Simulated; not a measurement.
# GaHfH$_{2}$Cl$_{5}$O: single-point calculation

- system: GaHfH$_{2}$Cl$_{5}$O
- method: RKS PBE0-D4/def2-TZVPP

The geometry is the product side of a reaction. The reaction was set up to form Ga1–O6 and H2–Hf5 and to break Ga1–H2 and Hf5–O6 (atoms counted from 1 in the order of the input); sticks are drawn by distance alone. The geometry comes from this level: PBE0-D4/def2-TZVP.

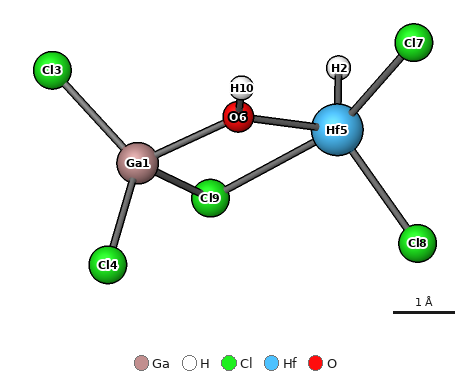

The structure (ball-and-stick view, seen at a tilt; atoms are numbered from 1 in the order of the input). Sticks mark near contacts. Bond lengths as drawn: Cl–Ga 2.12 to 2.28 Å, Cl–Hf 2.32 to 2.64 Å, Ga–O 1.93 Å, Hf–O 2.11 Å, H–Hf 1.82 Å and H–O 0.96 Å.

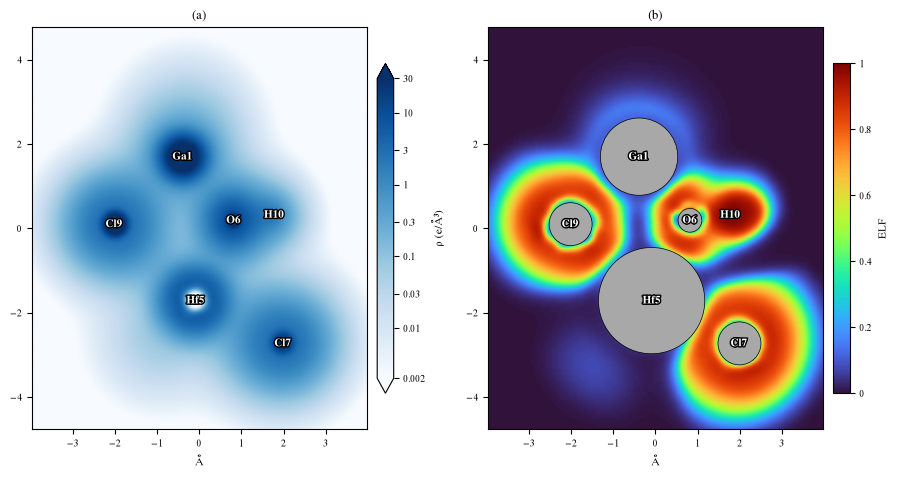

(a) electron density; (b) ELF on the plane of atoms Hf5, O6 and H10. Grey discs, where drawn, cover atomic cores. Atoms in the plane: Ga, Hf, O, Cl and H. Ga–O (1.93 Å): ρ at the midpoint is about 0.63 e/Å³; the ELF peaks at about 0.90 in the valence shell of O, 0.6 Å from its nucleus, and is about 0.20 at the midpoint. Hf–O (2.11 Å): ρ is about 0.6 e/Å³ halfway; the ELF peaks at about 0.85 in the valence shell of O, 0.6 Å from its nucleus, and drops to about 0.20 between the two atoms. Hf–Cl (2.33 Å): ρ is about 0.63 e/Å³ halfway; the ELF peaks at about 0.85 in the valence shell of Cl, 0.8 Å from its nucleus, and is about 0.40 at the midpoint. O–H (0.96 Å): ρ is about 3.8 e/Å³ halfway, with its minimum of 2.5 e/Å³ about 0.8 Å from O; the ELF climbs to about 1 towards the hydrogen, as it does in any bond to H; a covalent bond by its length. Ga–Cl (2.28 Å): ρ is about 0.57 e/Å³ halfway; the ELF peaks at about 0.85 in the valence shell of Cl, 0.9 Å from its nucleus, and is about 0.60 at the midpoint.

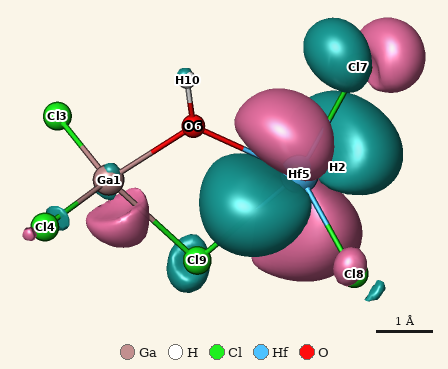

One frontier orbital at ±0.1 Å⁻³ᐟ² (teal and pink are the two phases), seen at a tilt. The LUMO, at −2.42 eV. It lies mainly on Hf5 (65 %) and Cl7 (10 %).

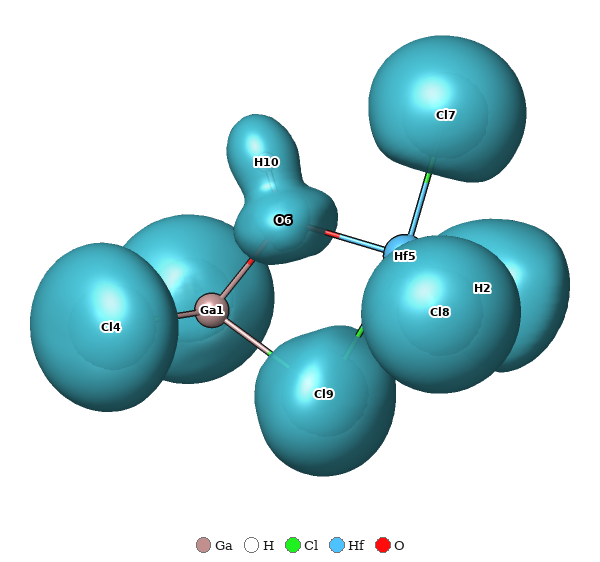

Isosurface of the ELF at 0.75 (cyan), seen at a tilt. Core shells and regions of very low density are left out. Along the contacts the grid gives the following. Ga–O (1.93 Å): the ELF peaks at about 0.90 in the valence shell of O, 0.6 Å from its nucleus, and is about 0.20 at the midpoint. Hf–O (2.11 Å): the ELF peaks at about 0.85 in the valence shell of O, 0.6 Å from its nucleus, and drops to about 0.20 between the two atoms.

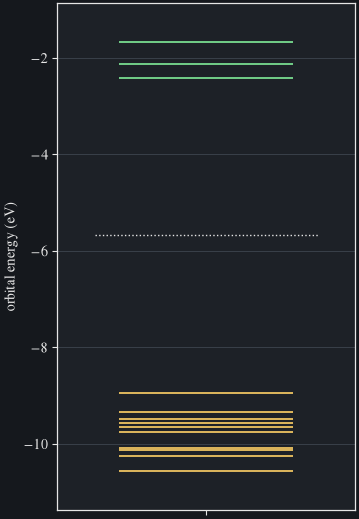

Orbital energies near the frontier; the dotted line parts filled from empty levels, and levels within 0.02 eV of each other stand side by side. Highest filled −8.95 eV, lowest empty −2.42 eV, 6.53 eV apart.

The input and output of the run follow.

### Input file
```yaml
crystal:
  periodic: [false, false, false]
  atoms:
    - {symbol: Ga, position_ang: [-0.017924, -1.762320, 0.744028]}
    - {symbol: H, position_ang: [0.846471, 1.074661, -2.369702]}
    - {symbol: Cl, position_ang: [-0.794214, -3.336726, -0.452396]}
    - {symbol: Cl, position_ang: [0.122162, -1.939208, 2.857372]}
    - {symbol: Hf, position_ang: [0.354841, 1.353136, -0.636040]}
    - {symbol: O, position_ang: [-0.879032, -0.093730, 0.280106]}
    - {symbol: Cl, position_ang: [-1.510461, 2.674703, -1.099262]}
    - {symbol: Cl, position_ang: [1.865059, 2.779097, 0.407454]}
    - {symbol: Cl, position_ang: [1.832390, -0.787676, -0.164439]}
    - {symbol: H, position_ang: [-1.819291, 0.037963, 0.432878]}
basis:
  gaussian: {orbitals: def2-TZVPP}
hamiltonian: {xc: pbe0, dispersion: d4}
output: {orbitals: {seedname: orbitals}}
```

Command:
```bash
dft run in.yaml --threads 4 --pin off --events-out ev --progress --plain --max-ram 63488MiB --backend cuda --devices 0, --max-vram 37GiB
```

### Log
```
Functional definition: PBE0
  name "PBE0"
  cite "Adamo & Barone, J. Chem. Phys. 110, 6158 (1999) doi:10.1063/1.478522"
  cite "Perdew, Burke & Ernzerhof, Phys. Rev. Lett. 77, 3865 (1996) doi:10.1103/PhysRevLett.77.3865"
  parent pbe
  parameter a = 0.25
  parameter kappa = 0.804
  parameter beta = 0.06672455060314922
  exchange = (1 - a)*pbe_x(kappa = kappa, mu = beta*pi^2/3) + a*exact_x
  correlation = pbe_c(beta = beta)
2711 factors; their error is unknown
mean field evaluation 1: about -118355.9457 eV, gradient 6.1e1 eV
mean field evaluation 2: about -118344.5818 eV, gradient 1.0e2 eV
mean field evaluation 4: about -118361.9787 eV, gradient 5.0e0 eV
mean field evaluation 8: about -118362.0170 eV, gradient 2.5e-1 eV
mean field evaluation 16: about -118362.3760 eV, gradient 2.2e-4 eV
mean field -118362.37603234 eV, -4349.7370902883 hartree, gradient 3.6e-5 eV, S^2 0.000000; 0 other end points of the search recorded, 0 dependent functions left out
reference -118362.37607376 eV, -4349.7370918107 hartree; 69, 69 occupied and 304, 304 virtual orbitals, 2711 factors
Total energy: -118362.78294991 eV, -4349.7520442332 hartree
```

### Summary

| quantity | value |
| --- | --- |
| outcome | converged |
| total energy | −118362.7829 eV |
| mean-field energy | −118362.3761 eV |
| dispersion energy | −0.4069 eV |
| SCF solution under orbital rotations | stable |
| HOMO | −8.95 eV |
| LUMO | −2.42 eV |
| hardware | 4 CPU threads and a GPU, shared host |
| wall time | 4.5 s (CPU time 5.9 s) |
| peak memory | 0.95 GiB |

Hardware: one NVIDIA H100 GPU, with 4 threads of AMD EPYC 7R13. The machine and GPU were shared, and the program was a development build.
